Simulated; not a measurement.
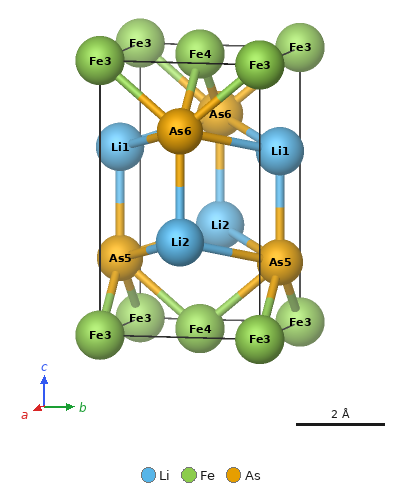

The input geometry (ball-and-stick view of the cell of the calculation, seen slightly off an axis; atoms are numbered from 1 in the order of the input).

# Geometry relaxation, with input and output: LiFeAs (part 1 of 3)

The run: geometry relaxation of LiFeAs (P4/nmm, 6 atoms in the cell). Method and program: DFT r2SCAN, scalar-relativistic, plane waves, PAW, spin-polarised.

The structure derives from an entry of the Crystallography Open Database. Figures and captions count atoms from 1; the log counts them from 0 in places.

What the program printed
```
Warning: output.stress: scf.convergence.dr2_threshold = 1e-7 eV (the SCF's general default) is looser than the 6e-10 eV advised for a printed stress (1e-10 eV for each atom of the cell: 6). What an SCF threshold leaves in a stress goes as its square root, and in the free energy as the threshold itself, and one threshold admits the most on a small cell: of the crystals measured, under no hybrid functional and no lock of the moments, on runs that ended without the residual-converged pass, on stresses that held no estimate of that error, the worst erred by over 100 MPa in a component at 1e-7 eV an atom and by under 5 at 1e-10. Every solve of this run answers to scf.convergence.dr2_threshold, and the tensor of one is reported: a single SCF on the reported geometry and on this run's grids (its basis.xc_grid and basis.ecutrho_ratio typed), with scf.convergence.dr2_threshold at 6e-10 eV or tighter, prints it and tightens no other solve. Else set scf.convergence.dr2_threshold to 6e-10 eV or tighter. The threshold is an SCF's pass mark: one that does not reach it within its budget of iterations ends unconverged, or closes short of it on a stop that the run arms, and scf.convergence.dr2_threshold's page says what that costs each kind of run
Engine: dft, x86_64-unknown-linux-gnu
Pseudopotentials: kind: paw
Pseudopotential: Li, paw, valence charge 3, recommended cutoff 500 eV (meta_gga), Li.paw
Pseudopotential: Fe, paw, valence charge 16, recommended cutoff 500 eV (meta_gga), Fe.paw
Pseudopotential: As, paw, valence charge 15, recommended cutoff 500 eV (meta_gga), As.paw
Functional definition: r2SCAN
  parameter k0 = 0.174
  parameter k1 = 0.065
  parameter a1 = 4.9479
  exchange = r2scan_x(k0 = k0, k1 = k1, a1 = a1)
  correlation = r2scan_c
Crystal: 6 atoms, lattice volume = 89.651 Å³
Basis set: ecut = 500 eV, 2287 PW (Γ), exchange–correlation on 120×120×192 points (64 copies of the dense FFT grid, shifted against one another)
Bands: 45, of which v1, the nominal top of the filled ones, is band 34 counted from 1 (33 counted from 0)
Symmetry: 16 space group operations
Space group: P4/nmm (ITA 129), of the structure as read, at distance tolerance 4.5e-5 Å
Magnetic group: BNS 129.411 (UNI 1071), of the structure as read, at distance tolerance 4.5e-5 Å
k-points: 105 of 800
Non-local potential: Li, projectors of the file, l = 0: 3, l = 1: 2, l = 2: 1
Non-local potential: Fe, projectors of the file, l = 0: 3, l = 1: 2, l = 2: 3, l = 3: 1
Non-local potential: As, projectors of the file, l = 0: 2, l = 1: 2, l = 2: 3, l = 3: 1
PAW form: soft (Blöchl's): semilocal exchange-correlation on the pseudo side does not see the compensation charge
PAW frozen core: Fe, regenerated for the run's functional (the file was generated under x = pbe(κ = 0.804, μ = 0.2195149727645171), c = pbe(β = 0.06672455060314922))
PAW frozen core: As, regenerated for the run's functional (the file was generated under x = pbe(κ = 0.804, μ = 0.2195149727645171), c = pbe(β = 0.06672455060314922))
PAW one-centre angular grid: Li, 302 points (default); XC on 327 of its mesh's 2665 points in the sphere
PAW one-centre angular grid: Fe, 590 points (default); XC on 160 Gauss nodes
PAW one-centre angular grid: As, 590 points (default); XC on 160 Gauss nodes
Initial density: superposition of atomic densities (chi_scale 0.1, normalization cell, long waves kept (reshape's long-wave potential 0.07 eV rms))
Starting moments: Σ|m| = 6.08 μB on 2 of 6 sites
Initial wavefunctions: pseudopotential atomic-orbital guess
Functional: x = r2scan, c = r2scan; τ floored in thin density (d = 2e-4 eV/Å³)
SCF iter   1: F=—  HF=-19111.846094 eV  |F-HF|=—  |Δ(HF+E_count)|=         —  Δρ=3.92e-2 (↑3.92e-2 ↓2.41e-2)  dr2=4.86e0  dr2_τ=1.75e-2  dr2_m=2.18e-1  M=5.674 μB ∫|m|=6.040 μB  β_m=1.00  ethr=3.10e-3  ⟨swp⟩=6.5  Hψ=34018  notcnv=0  defer=1
Mixer restart at iter 1: flushing history
preconditioner: auto → Kerker (q_TF=auto, 2.605 Å⁻¹)  [metal: Δε(μ)=0.003 eV  Ē_g=8.845 eV  σ=0.050 eV  W_gap=0.04  n_scr=36 (ndim 8)  ℏωp=20.8 eV  f_vac=0.000  D(μ)=3.99/eV (n_scr^D=36)]
spin=Collinear: Kerker preconditioning applied to the charge; magnetization (m = ρ↑ − ρ↓) channel mixes plain (no charge-response kernel on spin).
SCF iter   2: F=—  HF=-19113.154859 eV  |F-HF|=—  |Δ(HF+E_count)|=    1.31e0  Δρ=1.95e-2 (↑1.62e-2 ↓1.95e-2)  dr2=2.70e0  dr2_τ=5.68e-3  dr2_m=5.71e-3  M=5.494 μB ∫|m|=6.062 μB  β_m=1.00  ethr=3.10e-3  ⟨swp⟩=2.3  Hψ=13561  notcnv=0  defer=939  κ⁻¹=1.0e0(r=1)
SCF iter   3: F=—  HF=-19113.927808 eV  |F-HF|=—  |Δ(HF+E_count)|=   7.73e-1  Δρ=1.06e-2 (↑1.06e-2 ↓8.75e-3)  dr2=1.08e0  dr2_τ=1.01e-3  dr2_m=6.85e-3  M=5.323 μB ∫|m|=6.026 μB  β_m=1.00  ethr=3.10e-3  ⟨swp⟩=2.5  Hψ=12853  notcnv=0  defer=939  κ⁻¹=8.7e-2(r=2)
SCF iter   4: F=—  HF=-19113.672520 eV  |F-HF|=—  |Δ(HF+E_count)|=   2.55e-1  Δρ=6.81e-3 (↑5.90e-3 ↓6.81e-3)  dr2=2.90e-1  dr2_τ=2.25e-3  dr2_m=1.02e-3  M=5.238 μB ∫|m|=5.908 μB  β_m=1.00  ethr=1.59e-3  ⟨swp⟩=2.7  Hψ=16871  notcnv=0  defer=893  κ⁻¹=1.2e-2(r=3)
SCF iter   5: F=—  HF=-19113.579658 eV  |F-HF|=—  |Δ(HF+E_count)|=         —  Δρ=8.21e-3 (↑4.64e-3 ↓8.21e-3)  dr2=1.35e-1  dr2_τ=9.33e-4  dr2_m=7.45e-3  M=5.345 μB ∫|m|=5.920 μB  β_m=1.00  ethr=4.27e-4  ⟨swp⟩=2.9  Hψ=14383  notcnv=0  defer=893
Mixer restart at iter 5: flushing history
SCF iter   6: F=—  HF=-19113.711664 eV  |F-HF|=—  |Δ(HF+E_count)|=   1.32e-1  Δρ=5.69e-3 (↑3.96e-3 ↓5.69e-3)  dr2=9.29e-2  dr2_τ=5.98e-4  dr2_m=1.35e-3  M=5.368 μB ∫|m|=5.965 μB  β_m=1.00  ethr=1.98e-4  ⟨swp⟩=2.0  Hψ=12069  notcnv=0  defer=894  κ⁻¹=1.0e0(r=1)
SCF iter   7: F=—  HF=-19113.846734 eV  |F-HF|=—  |Δ(HF+E_count)|=   1.35e-1  Δρ=1.70e-3 (↑1.70e-3 ↓1.65e-3)  dr2=1.44e-2  dr2_τ=5.75e-5  dr2_m=1.09e-4  M=5.426 μB ∫|m|=6.060 μB  β_m=1.00  ethr=1.37e-4  ⟨swp⟩=2.5  Hψ=16302  notcnv=0  defer=890  κ⁻¹=2.6e-2(r=2)
SCF iter   8: F=—  HF=-19113.841893 eV  |F-HF|=—  |Δ(HF+E_count)|=   4.84e-3  Δρ=1.52e-3 (↑1.25e-3 ↓1.52e-3)  dr2=3.52e-3  dr2_τ=6.81e-5  dr2_m=5.09e-5  M=5.430 μB ∫|m|=6.062 μB  β_m=1.00  ethr=2.12e-5  ⟨swp⟩=2.0  Hψ=14315  notcnv=0  defer=897  κ⁻¹=9.5e-3(r=3)
SCF iter   9: F=—  HF=-19113.849914 eV  |F-HF|=—  |Δ(HF+E_count)|=   8.02e-3  Δρ=7.10e-4 (↑6.21e-4 ↓7.10e-4)  dr2=1.20e-3  dr2_τ=1.23e-5  dr2_m=7.62e-6  M=5.408 μB ∫|m|=6.038 μB  β_m=1.00  ethr=5.18e-6  ⟨swp⟩=2.0  Hψ=18017  notcnv=0  defer=897  κ⁻¹=1.2e-3(r=4)
SCF iter  10: F=—  HF=-19113.850961 eV  |F-HF|=—  |Δ(HF+E_count)|=   1.05e-3  Δρ=5.31e-4 (↑2.76e-4 ↓5.31e-4)  dr2=7.36e-4  dr2_τ=4.68e-6  dr2_m=3.03e-5  M=5.396 μB ∫|m|=6.034 μB  β_m=1.00  ethr=1.76e-6  ⟨swp⟩=2.0  Hψ=12721  notcnv=0  defer=897  κ⁻¹=2.7e-4(r=5)
SCF iter  11: F=—  HF=-19113.851158 eV  |F-HF|=—  |Δ(HF+E_count)|=   1.96e-4  Δρ=2.10e-4 (↑2.10e-4 ↓2.03e-4)  dr2=2.34e-4  dr2_τ=9.19e-7  dr2_m=6.68e-6  M=5.386 μB ∫|m|=6.027 μB  β_m=1.00  ethr=1.08e-6  ⟨swp⟩=2.0  Hψ=13452  notcnv=0  defer=897  κ⁻¹=1.0e-4(r=6)
SCF iter  12: F=—  HF=-19113.851158 eV  |F-HF|=—  |Δ(HF+E_count)|=   3.10e-7  Δρ=1.92e-4 (↑1.25e-4 ↓1.92e-4)  dr2=8.82e-5  dr2_τ=3.33e-7  dr2_m=5.95e-6  M=5.384 μB ∫|m|=6.023 μB  β_m=1.00  ethr=3.44e-7  ⟨swp⟩=2.0  Hψ=12344  notcnv=0  defer=897  κ⁻¹=6.1e-5(r=7)
SCF iter  13: F=—  HF=-19113.851315 eV  |F-HF|=—  |Δ(HF+E_count)|=   1.57e-4  Δρ=8.79e-5 (↑8.79e-5 ↓6.05e-5)  dr2=8.39e-6  dr2_τ=6.41e-8  dr2_m=1.99e-6  M=5.387 μB ∫|m|=6.025 μB  β_m=1.00  ethr=1.30e-7  ⟨swp⟩=2.0  Hψ=16573  notcnv=0  defer=897  κ⁻¹=2.1e-5(r=8)
SCF iter  14: F=—  HF=-19113.851347 eV  |F-HF|=—  |Δ(HF+E_count)|=   3.24e-5  Δρ=4.73e-5 (↑4.73e-5 ↓3.89e-5)  dr2=3.04e-6  dr2_τ=2.62e-8  dr2_m=1.02e-7  M=5.387 μB ∫|m|=6.026 μB  β_m=1.00  ethr=1.23e-8  ⟨swp⟩=2.5  Hψ=16740  notcnv=0  defer=897  κ⁻¹=4.4e-6(r=8)
SCF iter  15: F=—  HF=-19113.851346 eV  |F-HF|=—  |Δ(HF+E_count)|=   1.36e-6  Δρ=3.57e-5 (↑2.17e-5 ↓3.57e-5)  dr2=2.22e-6  dr2_τ=9.72e-9  dr2_m=1.04e-7  M=5.387 μB ∫|m|=6.026 μB  β_m=1.00  ethr=4.47e-9  ⟨swp⟩=2.0  Hψ=16593  notcnv=0  defer=897  κ⁻¹=2.2e-5(r=8)
SCF iter  16: F=—  HF=-19113.851353 eV  |F-HF|=—  |Δ(HF+E_count)|=   6.87e-6  Δρ=1.09e-5 (↑9.13e-6 ↓1.09e-5)  dr2=1.87e-7  dr2_τ=2.05e-9  dr2_m=1.51e-8  M=5.388 μB ∫|m|=6.027 μB  β_m=1.00  ethr=3.26e-9  ⟨swp⟩=2.0  Hψ=16603  notcnv=0  defer=897  κ⁻¹=3.6e-5(r=8)
SCF iter  17: F=-19113.851353 eV  HF=-19113.851352 eV  |F-HF|=1.79e-7  |Δ(HF+E_count)|=   1.48e-7  Δρ=8.77e-6 (↑6.72e-6 ↓8.77e-6)  dr2=7.16e-8  dr2_τ=1.07e-9  dr2_m=1.24e-8  M=5.389 μB ∫|m|=6.027 μB  ethr=2.74e-10  ⟨swp⟩=7.7  Hψ=38795  notcnv=0
SCF 1 converged in 17 iterations: F = -19113.851353 eV  dr2 = 7.16e-8
  greatest PAW one-centre occupation: 1.005 electrons in one spin orbital (limit 2), on the Fe atom at site 3 (counted from 0), in its partial waves of l = 1
relax step   1: F+E_penalty+E_count = -19113.85135266 eV  Δ(F+E_penalty+E_count) = +0.000e0 eV  max|allowed force component| = 1.161e-1 eV/Å  Δτ_max = 0.0000 Å  (17 SCF iters, dr2 threshold 2.50e-6 eV, accepted)
Initial density: handed on by an earlier stage of this run
Starting moments: Σ|m| = 6.08 μB on 2 of 6 sites; this step starts from the density that it was given
Initial wavefunctions: those handed on with the density
iter 1 solved again at ethr=1.91e-5 eV; its pass at ethr=3.10e-3 eV (dr2=1.30e-2 eV) is discarded
SCF iter   1: F=—  HF=-19113.853588 eV  |F-HF|=—  |Δ(HF+E_count)|=         —  Δρ=1.09e-3 (↑1.05e-3 ↓1.09e-3)  dr2=1.43e-2  dr2_τ=6.11e-4  dr2_m=3.97e-5  M=5.371 μB ∫|m|=6.017 μB  β_m=1.00  ethr=1.91e-5  ⟨swp⟩=2.0  Hψ=29955  notcnv=0  defer=902
preconditioner: auto → none  [metal: Δε(μ)=0.005 eV  Ē_g=8.824 eV  σ=0.050 eV  W_gap=0.06  n_scr=6 (ndim 8)  ℏωp=20.8 eV  f_vac=0.009  D(μ)=2.51/eV (n_scr^D=16)]
SCF iter   2: F=—  HF=-19113.855557 eV  |F-HF|=—  |Δ(HF+E_count)|=   1.97e-3  Δρ=7.08e-4 (↑5.53e-4 ↓7.08e-4)  dr2=1.20e-3  dr2_τ=1.80e-5  dr2_m=1.63e-5  M=5.378 μB ∫|m|=6.024 μB  β_m=1.00  ethr=1.91e-5  ⟨swp⟩=2.0  Hψ=16270  notcnv=0  defer=904  κ⁻¹=1.0e0(r=1)
SCF iter   3: F=—  HF=-19113.855835 eV  |F-HF|=—  |Δ(HF+E_count)|=   2.78e-4  Δρ=3.80e-4 (↑3.55e-4 ↓3.80e-4)  dr2=3.04e-4  dr2_τ=6.94e-6  dr2_m=1.40e-5  M=5.380 μB ∫|m|=6.027 μB  β_m=1.00  ethr=1.76e-6  ⟨swp⟩=2.0  Hψ=11096  notcnv=0  defer=904  κ⁻¹=2.1e-2(r=2)
SCF iter   4: F=—  HF=-19113.856121 eV  |F-HF|=—  |Δ(HF+E_count)|=   2.85e-4  Δρ=1.72e-4 (↑1.64e-4 ↓1.72e-4)  dr2=5.25e-5  dr2_τ=1.74e-6  dr2_m=4.13e-7  M=5.381 μB ∫|m|=6.028 μB  β_m=1.00  ethr=4.48e-7  ⟨swp⟩=2.1  Hψ=11989  notcnv=0  defer=904  κ⁻¹=3.3e-3(r=3)
SCF iter   5: F=—  HF=-19113.856229 eV  |F-HF|=—  |Δ(HF+E_count)|=   1.08e-4  Δρ=6.52e-5 (↑6.30e-5 ↓6.52e-5)  dr2=6.64e-6  dr2_τ=2.67e-7  dr2_m=2.36e-8  M=5.381 μB ∫|m|=6.030 μB  β_m=1.00  ethr=7.72e-8  ⟨swp⟩=2.0  Hψ=12068  notcnv=0  defer=904  κ⁻¹=5.4e-4(r=4)
SCF iter   6: F=—  HF=-19113.856251 eV  |F-HF|=—  |Δ(HF+E_count)|=   2.26e-5  Δρ=3.25e-5 (↑2.77e-5 ↓3.25e-5)  dr2=1.64e-6  dr2_τ=3.51e-8  dr2_m=9.33e-8  M=5.382 μB ∫|m|=6.030 μB  β_m=1.00  ethr=9.77e-9  ⟨swp⟩=2.0  Hψ=12421  notcnv=0  defer=904  κ⁻¹=2.0e-5(r=5)
SCF iter   7: F=—  HF=-19113.856259 eV  |F-HF|=—  |Δ(HF+E_count)|=   7.83e-6  Δρ=1.29e-5 (↑7.15e-6 ↓1.29e-5)  dr2=1.79e-7  dr2_τ=1.30e-9  dr2_m=4.22e-8  M=5.382 μB ∫|m|=6.031 μB  β_m=1.00  ethr=2.42e-9  ⟨swp⟩=2.0  Hψ=16595  notcnv=0  defer=904  κ⁻¹=1.1e-6(r=6)
SCF iter   8: F=—  HF=-19113.856260 eV  |F-HF|=—  |Δ(HF+E_count)|=   1.28e-6  Δρ=9.29e-6 (↑5.16e-6 ↓9.29e-6)  dr2=9.43e-8  dr2_τ=6.84e-10  dr2_m=1.90e-8  M=5.383 μB ∫|m|=6.032 μB  β_m=1.00  ethr=2.64e-10  ⟨swp⟩=2.0  Hψ=14225  notcnv=0  defer=904  κ⁻¹=1.9e-7(r=7)
SCF iter   9: F=—  HF=-19113.856262 eV  |F-HF|=—  |Δ(HF+E_count)|=   1.15e-6  Δρ=5.66e-6 (↑3.33e-6 ↓5.66e-6)  dr2=3.55e-8  dr2_τ=2.87e-10  dr2_m=6.21e-9  M=5.383 μB ∫|m|=6.032 μB  β_m=1.00  ethr=1.39e-10  ⟨swp⟩=2.1  Hψ=16636  notcnv=0  defer=904  κ⁻¹=5.5e-8(r=8)
SCF iter  10: F=-19113.856262 eV  HF=-19113.856262 eV  |F-HF|=3.11e-7  |Δ(HF+E_count)|=   6.16e-7  Δρ=1.41e-5 (↑3.99e-6 ↓1.41e-5)  dr2=3.94e-7  dr2_τ=1.31e-9  dr2_m=2.50e-8  M=5.384 μB ∫|m|=6.033 μB  ethr=5.22e-11  ⟨swp⟩=6.5  Hψ=35622  notcnv=0
SCF 2 converged in 10 iterations: F = -19113.856262 eV  dr2 = 3.94e-7
relax step   2: F+E_penalty+E_count = -19113.85626185 eV  Δ(F+E_penalty+E_count) = -4.909e-3 eV  max|allowed force component| = 5.076e-2 eV/Å  Δτ_max = 0.0472 Å  (10 SCF iters, dr2 threshold 8.43e-7 eV, accepted)
SCF iter   1: F=—  HF=-19113.856686 eV  |F-HF|=—  |Δ(HF+E_count)|=         —  Δρ=3.53e-4 (↑3.53e-4 ↓2.69e-4)  dr2=5.37e-4  dr2_τ=3.76e-5  dr2_m=3.45e-5  M=5.390 μB ∫|m|=6.040 μB  β_m=1.00  ethr=1.16e-5  ⟨swp⟩=2.0  Hψ=16834  notcnv=0  defer=897
preconditioner: auto → none  [metal: Δε(μ)=0.006 eV  Ē_g=8.810 eV  σ=0.050 eV  W_gap=0.07  n_scr=6 (ndim 8)  ℏωp=20.8 eV  f_vac=0.008  D(μ)=2.68/eV (n_scr^D=16)]
SCF iter   2: F=—  HF=-19113.856890 eV  |F-HF|=—  |Δ(HF+E_count)|=   2.05e-4  Δρ=1.26e-4 (↑1.26e-4 ↓1.25e-4)  dr2=4.23e-5  dr2_τ=1.16e-6  dr2_m=8.53e-8  M=5.390 μB ∫|m|=6.040 μB  β_m=1.00  ethr=7.90e-7  ⟨swp⟩=2.0  Hψ=13246  notcnv=0  defer=897  κ⁻¹=1.0e0(r=1)
SCF iter   3: F=—  HF=-19113.856901 eV  |F-HF|=—  |Δ(HF+E_count)|=   1.11e-5  Δρ=7.60e-5 (↑7.56e-5 ↓7.60e-5)  dr2=1.29e-5  dr2_τ=2.70e-7  dr2_m=1.05e-8  M=5.390 μB ∫|m|=6.040 μB  β_m=1.00  ethr=6.22e-8  ⟨swp⟩=1.5  Hψ=10015  notcnv=0  defer=897  κ⁻¹=2.7e-2(r=2)
SCF iter   4: F=—  HF=-19113.856915 eV  |F-HF|=—  |Δ(HF+E_count)|=   1.35e-5  Δρ=4.53e-5 (↑3.68e-5 ↓4.53e-5)  dr2=2.15e-6  dr2_τ=8.22e-8  dr2_m=3.14e-7  M=5.390 μB ∫|m|=6.041 μB  β_m=1.00  ethr=1.90e-8  ⟨swp⟩=2.3  Hψ=12622  notcnv=0  defer=897  κ⁻¹=4.2e-3(r=3)
SCF iter   5: F=—  HF=-19113.856921 eV  |F-HF|=—  |Δ(HF+E_count)|=   5.85e-6  Δρ=2.06e-5 (↑1.43e-5 ↓2.06e-5)  dr2=4.24e-7  dr2_τ=1.28e-8  dr2_m=7.70e-8  M=5.391 μB ∫|m|=6.042 μB  β_m=1.00  ethr=3.17e-9  ⟨swp⟩=2.0  Hψ=11999  notcnv=0  defer=897  κ⁻¹=8.8e-4(r=4)
SCF iter   6: F=—  HF=-19113.856923 eV  |F-HF|=—  |Δ(HF+E_count)|=   2.71e-6  Δρ=1.21e-5 (↑7.17e-6 ↓1.21e-5)  dr2=2.13e-7  dr2_τ=2.11e-9  dr2_m=3.26e-8  M=5.392 μB ∫|m|=6.042 μB  β_m=1.00  ethr=6.23e-10  ⟨swp⟩=2.0  Hψ=16128  notcnv=0  defer=897  κ⁻¹=4.3e-5(r=5)
SCF iter   7: F=—  HF=-19113.856926 eV  |F-HF|=—  |Δ(HF+E_count)|=   2.18e-6  Δρ=7.14e-6 (↑4.27e-6 ↓7.14e-6)  dr2=7.09e-8  dr2_τ=2.40e-10  dr2_m=1.38e-8  M=5.392 μB ∫|m|=6.043 μB  β_m=1.00  ethr=3.13e-10  ⟨swp⟩=2.1  Hψ=16624  notcnv=0  defer=897  κ⁻¹=3.4e-6(r=6)
SCF iter   8: F=—  HF=-19113.856926 eV  |F-HF|=—  |Δ(HF+E_count)|=   9.05e-7  Δρ=4.82e-6 (↑2.96e-6 ↓4.82e-6)  dr2=2.61e-8  dr2_τ=1.60e-10  dr2_m=6.16e-9  M=5.393 μB ∫|m|=6.043 μB  β_m=1.00  ethr=1.04e-10  ⟨swp⟩=2.1  Hψ=16654  notcnv=0  defer=897  κ⁻¹=1.5e-6(r=7)
SCF iter   9: F=-19113.856927 eV  HF=-19113.856927 eV  |F-HF|=7.10e-9  |Δ(HF+E_count)|=   3.97e-7  Δρ=3.32e-6 (↑1.20e-6 ↓3.32e-6)  dr2=1.67e-8  dr2_τ=9.18e-11  dr2_m=1.40e-9  M=5.393 μB ∫|m|=6.044 μB  ethr=3.84e-11  ⟨swp⟩=6.6  Hψ=39310  notcnv=0
SCF 3 converged in 9 iterations: F = -19113.856927 eV  dr2 = 1.67e-8
relax step   3: F+E_penalty+E_count = -19113.85692684 eV  Δ(F+E_penalty+E_count) = -6.650e-4 eV  max|allowed force component| = 1.083e-2 eV/Å  Δτ_max = 0.0111 Å  (9 SCF iters, dr2 threshold 1.61e-7 eV, accepted)
```

Time and hardware: the r2SCAN relaxation behind this (6 atoms in its input) took 92 s of wall time on 4 threads of Intel Xeon 6975P-C (Granite Rapids), with a peak memory of 1.6 GiB. Launch command: `dft run input.yaml --threads 4 --pin off --max-ram 10240MiB --backend cpu --events-out ev --progress --plain --runs-dir out`. The host was shared, and the program was a development build.
